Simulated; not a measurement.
# RbFeF₄: which moments are parallel?

RbFeF₄ in the tetragonal space group P4/mmm. Collinear spins, PBEsol+U. Red arrows stand for moments up, blue ones for moments down; the arrows' direction in space is only a way to draw them. Other atoms are drawn small. Thin lines mark a cell that repeats in the calculation.

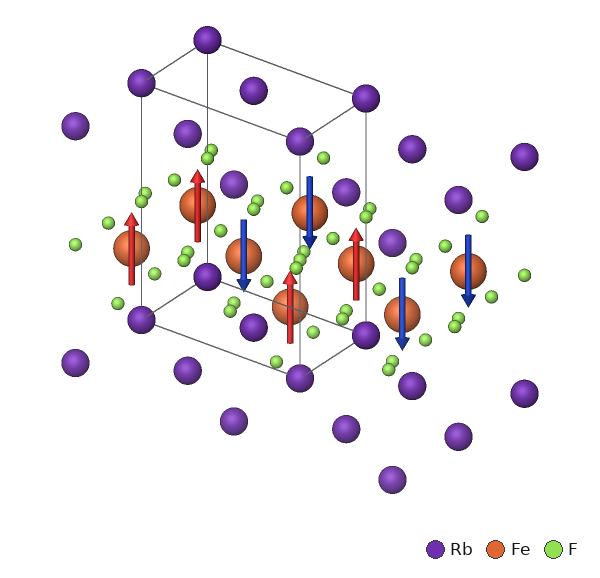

The Fe atoms carry 3.94 μB each, as the program attributes them to the atoms. Weaker moments, up to 0.11 μB on F, have no arrow. Counted once each, as many moments point up as down, so the order is antiferromagnetic; the picture shows some atoms more than once. Seen from any one Fe atom, all four Fe at 3.89 Å are antiparallel; all four Fe at 5.51 Å are parallel; both Fe at 6.38 Å are antiparallel. Whether this order is the lowest in energy takes runs of other orders to tell.

Measured cost: 12 s on 4 threads of Arm Neoverse V1, shared host (SCF, PBEsol+U, spin-polarised, RbFeF4, 12 atoms, k-mesh 6×6×6, cutoff 420 eV).
